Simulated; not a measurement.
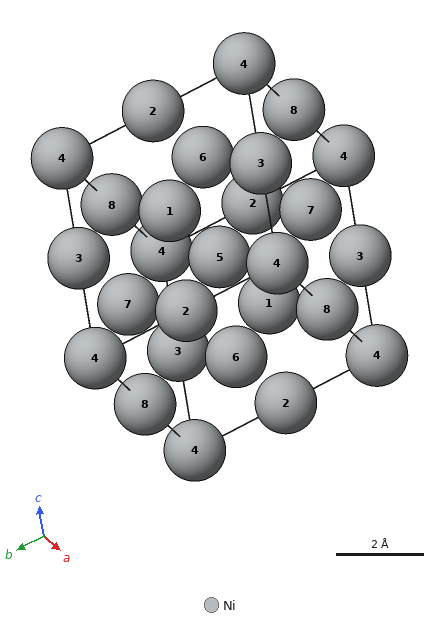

Fig. 1: The structure as given in the input (spheres-only view of the cell of the calculation, seen at an oblique angle; atoms are numbered from 1 in the order of the input). An atom can appear more than once, as a periodic image.

# Single-point calculation of Ni (part 1 of 2)

Ni (Im-3m, 8 atoms in the cell), computed with DFT r2SCAN, scalar-relativistic, plane waves, PAW, spin-polarised.

The structure derives from a Materials Project entry. It belongs to a series of runs on one base structure; here: the relaxed cell repeated 8 times. Figures and captions count atoms from 1; the log counts them from 0 in places.

## Input
```yaml
crystal:
  lattice:
    - [2.766076347, 2.766076347, 2.766076347]
    - [-2.766076347, 2.766076347, -2.766076347]
    - [-2.766076347, -2.766076347, 2.766076347]
  atoms:
    - { symbol: Ni, position: [0.0, 0.5, 0.5], spin: 0.76 }
    - { symbol: Ni, position: [0.0, 0.5, 0.0], spin: 0.76 }
    - { symbol: Ni, position: [0.0, 0.0, 0.5], spin: 0.76 }
    - { symbol: Ni, position: [0.0, 0.0, 0.0], spin: 0.76 }
    - { symbol: Ni, position: [0.5, 0.5, 0.5], spin: 0.76 }
    - { symbol: Ni, position: [0.5, 0.5, 0.0], spin: 0.76 }
    - { symbol: Ni, position: [0.5, 0.0, 0.5], spin: 0.76 }
    - { symbol: Ni, position: [0.5, 0.0, 0.0], spin: 0.76 }
basis:
  ecutwfc: 500
kpoints:
  mp_grid: { grid: [10, 10, 10] }
hamiltonian:
  xc: r2scan
scf:
  occupations: { method: gaussian, width: 0.15 }
output:
  forces: true
  stress: true
  eigenvalues: true
  populations: true
magnetization:
  spin_polarized: true
```

Run as:
```bash
dft run input.yaml --threads 2 --pin off --max-ram 5120MiB --backend cpu --events-out ev --progress --plain --runs-dir out
```

## Output
```
Engine: dft, x86_64-unknown-linux-gnu
Pseudopotentials: kind: paw
Pseudopotential: Ni, paw, valence charge 18, recommended cutoff 500 eV (meta_gga), Ni.paw
Functional definition: r2SCAN
  parameter k0 = 0.174
  parameter k1 = 0.065
  parameter a1 = 4.9479
  exchange = r2scan_x(k0 = k0, k1 = k1, a1 = a1)
  correlation = r2scan_c
Crystal: 8 atoms, lattice volume = 84.655 Å³
Basis set: ecut = 500 eV, 2123 PW (Γ), exchange–correlation on 144×144×144 points (64 copies of the dense FFT grid, shifted against one another)
Bands: 91, of which v1, the nominal top of the filled ones, is band 72 counted from 1 (71 counted from 0)
Symmetry: 384 space group operations
Space group: Im-3m (ITA 229), of the structure as read, at distance tolerance 4.4e-5 Å
Magnetic group: BNS 229.140 (UNI 1642), of the structure as read, at distance tolerance 4.4e-5 Å
k-points: 47 of 1000
Non-local potential: Ni, projectors of the file, l = 0: 3, l = 1: 2, l = 2: 3, l = 3: 1
PAW form: soft (Blöchl's): semilocal exchange-correlation on the pseudo side does not see the compensation charge
PAW frozen core: Ni, regenerated for the run's functional (the file was generated under x = pbe(κ = 0.804, μ = 0.2195149727645171), c = pbe(β = 0.06672455060314922))
PAW one-centre angular grid: Ni, 590 points (default); XC on 160 Gauss nodes
Initial density: superposition of atomic densities (chi_scale 0.1, normalization cell)
Starting moments: Σ|m| = 6.08 μB on 8 of 8 sites
Initial wavefunctions: pseudopotential atomic-orbital guess
Functional: x = r2scan, c = r2scan; τ floored in thin density (d = 2e-4 eV/Å³)
iter 1 solved again at ethr=1.34e-3 eV; its pass at ethr=3.10e-3 eV (dr2=1.93e0 eV) is discarded
SCF iter   1: F=—  HF=-46753.652951 eV  |F-HF|=—  |Δ(HF+E_count)|=         —  Δρ=5.22e-2 (↑1.17e-2 ↓5.22e-2)  dr2=1.51e0  dr2_τ=3.89e-2  dr2_m=5.95e-1  M=6.238 μB ∫|m|=6.673 μB  β_m=1.00  ethr=1.34e-3  ⟨swp⟩=4.0  Hψ=45144  notcnv=0
Mixer restart at iter 1: flushing history
preconditioner: auto → Kerker (q_TF=auto, 2.981 Å⁻¹)  [metal: Δε(μ)=0.001 eV  Ē_g=9.418 eV  σ=0.150 eV  W_gap=0.00  n_scr=42 (ndim 8)  ℏωp=36.1 eV  f_vac=0.000  D(μ)=18.71/eV (n_scr^D=368)]
spin=Collinear: Kerker preconditioning applied to the charge; magnetization (m = ρ↑ − ρ↓) channel mixes plain (no charge-response kernel on spin).
SCF iter   2: F=—  HF=-46753.268568 eV  |F-HF|=—  |Δ(HF+E_count)|=         —  Δρ=1.21e-2 (↑1.05e-2 ↓1.21e-2)  dr2=8.96e-2  dr2_τ=3.25e-3  dr2_m=4.83e-3  M=6.015 μB ∫|m|=6.741 μB  β_m=1.00  ethr=1.05e-3  ⟨swp⟩=3.9  Hψ=17905  notcnv=0  defer=201
Mixer restart at iter 2: flushing history
SCF iter   3: F=—  HF=-46756.419476 eV  |F-HF|=—  |Δ(HF+E_count)|=         —  Δρ=1.44e-2 (↑1.38e-2 ↓1.44e-2)  dr2=2.40e-1  dr2_τ=1.23e-3  dr2_m=2.46e-3  M=5.909 μB ∫|m|=6.792 μB  β_m=1.00  ethr=6.22e-5  ⟨swp⟩=2.1  Hψ=17354  notcnv=0  defer=863
Mixer restart at iter 3: flushing history
SCF iter   4: F=—  HF=-46756.865321 eV  |F-HF|=—  |Δ(HF+E_count)|=         —  Δρ=3.44e-2 (↑1.00e-2 ↓3.44e-2)  dr2=4.29e-1  dr2_τ=2.02e-3  dr2_m=3.30e-1  M=6.847 μB ∫|m|=7.795 μB  β_m=1.00  ethr=6.22e-5  ⟨swp⟩=2.3  Hψ=16141  notcnv=0  defer=903
Mixer restart at iter 4: flushing history
SCF iter   5: F=—  HF=-46762.079227 eV  |F-HF|=—  |Δ(HF+E_count)|=    5.21e0  Δρ=8.97e-2 (↑3.79e-2 ↓8.97e-2)  dr2=7.23e0  dr2_τ=9.85e-3  dr2_m=6.04e-1  M=5.295 μB ∫|m|=6.488 μB  β_m=1.00  ethr=3.47e-5  ⟨swp⟩=3.3  Hψ=20255  notcnv=0  defer=907
SCF iter   6: F=—  HF=-46760.764178 eV  |F-HF|=—  |Δ(HF+E_count)|=    1.32e0  Δρ=1.80e-2 (↑1.79e-2 ↓1.80e-2)  dr2=7.35e-1  dr2_τ=2.05e-2  dr2_m=4.22e-4  M=5.330 μB ∫|m|=6.530 μB  β_m=1.00  ethr=3.47e-5  ⟨swp⟩=4.0  Hψ=25782  notcnv=0  defer=953  κ⁻¹=1.0e0(r=1)
SCF iter   7: F=—  HF=-46761.208760 eV  |F-HF|=—  |Δ(HF+E_count)|=   4.45e-1  Δρ=1.24e-2 (↑7.67e-3 ↓1.24e-2)  dr2=2.61e-1  dr2_τ=4.23e-4  dr2_m=5.22e-3  M=5.237 μB ∫|m|=6.407 μB  β_m=1.00  ethr=3.47e-5  ⟨swp⟩=2.1  Hψ=16821  notcnv=0  defer=953  κ⁻¹=1.6e-2(r=2)
SCF iter   8: F=—  HF=-46761.353011 eV  |F-HF|=—  |Δ(HF+E_count)|=   1.44e-1  Δρ=5.95e-3 (↑4.01e-3 ↓5.95e-3)  dr2=6.75e-2  dr2_τ=1.54e-4  dr2_m=1.56e-3  M=5.144 μB ∫|m|=6.263 μB  β_m=1.00  ethr=3.47e-5  ⟨swp⟩=2.0  Hψ=14494  notcnv=0  defer=953  κ⁻¹=4.1e-4(r=3)
SCF iter   9: F=—  HF=-46761.365903 eV  |F-HF|=—  |Δ(HF+E_count)|=   1.29e-2  Δρ=5.28e-3 (↑3.93e-3 ↓5.28e-3)  dr2=3.01e-2  dr2_τ=5.62e-5  dr2_m=4.41e-4  M=4.963 μB ∫|m|=5.948 μB  β_m=1.00  ethr=3.47e-5  ⟨swp⟩=2.0  Hψ=16165  notcnv=0  defer=953  κ⁻¹=4.3e-5(r=4)
SCF iter  10: F=—  HF=-46761.415160 eV  |F-HF|=—  |Δ(HF+E_count)|=   4.93e-2  Δρ=2.87e-3 (↑1.86e-3 ↓2.87e-3)  dr2=9.95e-3  dr2_τ=1.60e-5  dr2_m=2.23e-4  M=5.013 μB ∫|m|=6.009 μB  β_m=1.00  ethr=2.09e-5  ⟨swp⟩=2.0  Hψ=13451  notcnv=0  defer=953  κ⁻¹=6.2e-6(r=5)
SCF iter  11: F=—  HF=-46761.413216 eV  |F-HF|=—  |Δ(HF+E_count)|=   1.94e-3  Δρ=5.57e-4 (↑3.19e-4 ↓5.57e-4)  dr2=2.59e-4  dr2_τ=1.35e-6  dr2_m=1.83e-5  M=5.069 μB ∫|m|=6.099 μB  β_m=1.00  ethr=6.91e-6  ⟨swp⟩=2.1  Hψ=13201  notcnv=0  defer=955  κ⁻¹=2.9e-6(r=6)
SCF iter  12: F=—  HF=-46761.413857 eV  |F-HF|=—  |Δ(HF+E_count)|=   6.41e-4  Δρ=9.77e-4 (↑5.16e-4 ↓9.77e-4)  dr2=9.68e-4  dr2_τ=8.62e-7  dr2_m=4.60e-5  M=5.066 μB ∫|m|=6.099 μB  β_m=1.00  ethr=1.80e-7  ⟨swp⟩=2.0  Hψ=14475  notcnv=0  defer=955  κ⁻¹=7.8e-7(r=7)
SCF iter  13: F=—  HF=-46761.417952 eV  |F-HF|=—  |Δ(HF+E_count)|=   4.10e-3  Δρ=3.88e-4 (↑1.77e-4 ↓3.88e-4)  dr2=1.38e-4  dr2_τ=1.96e-7  dr2_m=8.91e-6  M=5.041 μB ∫|m|=6.062 μB  β_m=1.00  ethr=1.80e-7  ⟨swp⟩=2.4  Hψ=15571  notcnv=0  defer=955  κ⁻¹=1.7e-7(r=8)
SCF iter  14: F=—  HF=-46761.417943 eV  |F-HF|=—  |Δ(HF+E_count)|=   9.61e-6  Δρ=8.98e-5 (↑8.06e-5 ↓8.98e-5)  dr2=1.13e-5  dr2_τ=3.76e-8  dr2_m=3.35e-8  M=5.036 μB ∫|m|=6.053 μB  β_m=1.00  ethr=9.59e-8  ⟨swp⟩=2.2  Hψ=12614  notcnv=0  defer=954  κ⁻¹=9.7e-7(r=8)
SCF iter  15: F=—  HF=-46761.417941 eV  |F-HF|=—  |Δ(HF+E_count)|=   1.67e-6  Δρ=5.07e-5 (↑5.07e-5 ↓4.16e-5)  dr2=3.13e-6  dr2_τ=1.38e-8  dr2_m=3.65e-8  M=5.036 μB ∫|m|=6.054 μB  β_m=1.00  ethr=7.82e-9  ⟨swp⟩=1.3  Hψ=8949  notcnv=0  defer=954  κ⁻¹=9.7e-8(r=8)
SCF iter  16: F=—  HF=-46761.417967 eV  |F-HF|=—  |Δ(HF+E_count)|=   2.55e-5  Δρ=9.92e-6 (↑9.92e-6 ↓4.66e-6)  dr2=6.18e-8  dr2_τ=1.10e-9  dr2_m=1.27e-8  M=5.039 μB ∫|m|=6.057 μB  β_m=1.00  ethr=2.18e-9  ⟨swp⟩=2.2  Hψ=15534  notcnv=0  defer=955  κ⁻¹=9.5e-9(r=8)
SCF iter  17: F=—  HF=-46761.417967 eV  |F-HF|=—  |Δ(HF+E_count)|=   4.05e-8  Δρ=1.11e-5 (↑7.77e-6 ↓1.11e-5)  dr2=1.33e-7  dr2_τ=4.50e-10  dr2_m=2.35e-9  M=5.039 μB ∫|m|=6.058 μB  β_m=1.00  ethr=4.29e-11  ⟨swp⟩=2.6  Hψ=15718  notcnv=0  defer=955  κ⁻¹=8.9e-8(r=8)
SCF iter  18: F=—  HF=-46761.417966 eV  |F-HF|=—  |Δ(HF+E_count)|=   3.49e-7  Δρ=6.62e-6 (↑2.71e-6 ↓6.62e-6)  dr2=3.55e-8  dr2_τ=2.27e-10  dr2_m=3.96e-9  M=5.039 μB ∫|m|=6.058 μB  β_m=1.00  ethr=4.29e-11  ⟨swp⟩=2.0  Hψ=14635  notcnv=0  defer=955  κ⁻¹=5.5e-8(r=8)
SCF iter  19: F=-46761.417967 eV  HF=-46761.417967 eV  |F-HF|=1.96e-9  |Δ(HF+E_count)|=   5.27e-7  Δρ=7.64e-7 (↑7.14e-7 ↓7.64e-7)  dr2=3.97e-10  dr2_τ=1.12e-11  dr2_m=2.64e-10  M=5.039 μB ∫|m|=6.058 μB  ethr=2.46e-11  ⟨swp⟩=9.5  Hψ=46400  notcnv=0
SCF 1 converged in 19 iterations: F = -46761.417967 eV  dr2 = 3.97e-10
  greatest PAW one-centre occupation: 1.001 electrons in one spin orbital (limit 2), on the Ni atom at site 7 (counted from 0), in its partial waves of l = 1
```

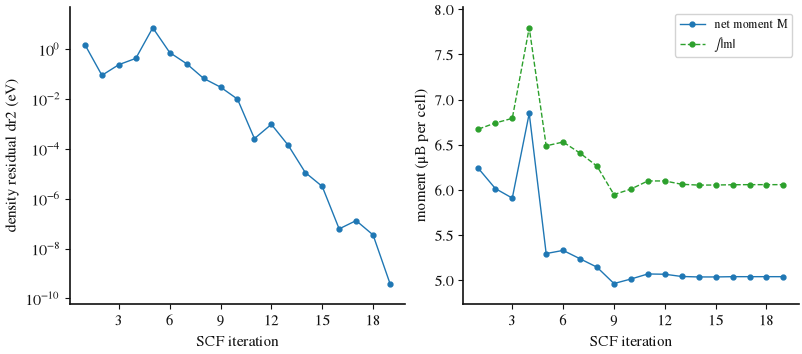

Fig. 2: Convergence of the self-consistent field: density residual dr2 and magnetic moment against the SCF iteration. The residual falls unevenly and jumps up by a factor of two or more 4 times on the way down. The net moment goes from 6.2 to 5.0 μB per cell.

```
this state was not tested for a lower state beside it, because the mixer in use, unlike msr1, does not test its closes by its own steps (another_mixer; see scf.mixing.algorithm and scf.lower_state_search)
SCF converged after 19 iterations
Magnetization: 5.0391 μB (74.5195 up, 69.4805 down)
Absolute magnetization: 6.0652 μB (∫|ρ↑−ρ↓|, with the PAW one-centre terms)
Spin contamination: 0.1166 ħ² per cell (⟨S²⟩ above its minimum at these occupations)
Per-site moments (μB) at R_I (Å): [(0.6861297239853744, 0.9881406089400696), (0.6861297239853742, 0.9881406089400698), (0.6861297239853745, 0.9881406089400696), (0.6861297239853744, 0.9881406089400698), (0.6861297239853744, 0.9881406089400698), (0.6861297239853743, 0.9881406089400696), (0.6861297239853744, 0.9881406089400698), (0.6861297239853743, 0.9881406089400696)]
Free energy (F): -46761.417967 eV
Harris-Foulkes:  -46761.417967 eV  (|F-HF|=1.96e-9)
Internal energy: -46761.322375 eV  (E = F + TS)
E sigma→0 (E₀):  -46761.370171 eV
Entropy (-TS):   -0.095592 eV (-11.949 meV/atom)
Fermi energy:    18.523980 eV
--- Per-component energies (eV) ---
  E_band       = -2386.000614
  E_kinetic    = 2261.106983
  E_local      = -27201.754056  (includes V_loc(G=0)·N_el)
  E_nonlocal   = 5133.040007
  E_hartree    = 11393.026007
  E_xc         = -630.098319
  E_vxc        = -935.296268  (∫ρ·V_xc dr)
  E_paw        = -13161.358015  (= ΣΔE_a)
  E_vpaw       = -4498.406563  (= ΣTr[D̂ρ^β])
  E_aug_tail   = 0.001940  (compensation charges beyond the density's cutoff)
  E_vtau       = 69.258398  (kinetic-family band-sum trace: ∫τ·v_τ [+ j·A + Jᵃ·Aᵃ] dr)
  E_ewald      = -24552.886373
  E_core_change = -2.400549  (= ΣΔE_core)
  E_smearing   = -0.095592  (= −TS)
  E_closure    = -0.000000  (closes the sum)
  Σ components = -46761.417967   (vs F -46761.417967, Δ=0.00e0)
```

The r2SCAN single point behind this (8 atoms in its input) needed 2.2 min (wall time) on 2 threads of Intel Xeon at 2.7 GHz, with a peak memory of 1.3 GiB. The host was shared, so the time is rough. The program was a development build.
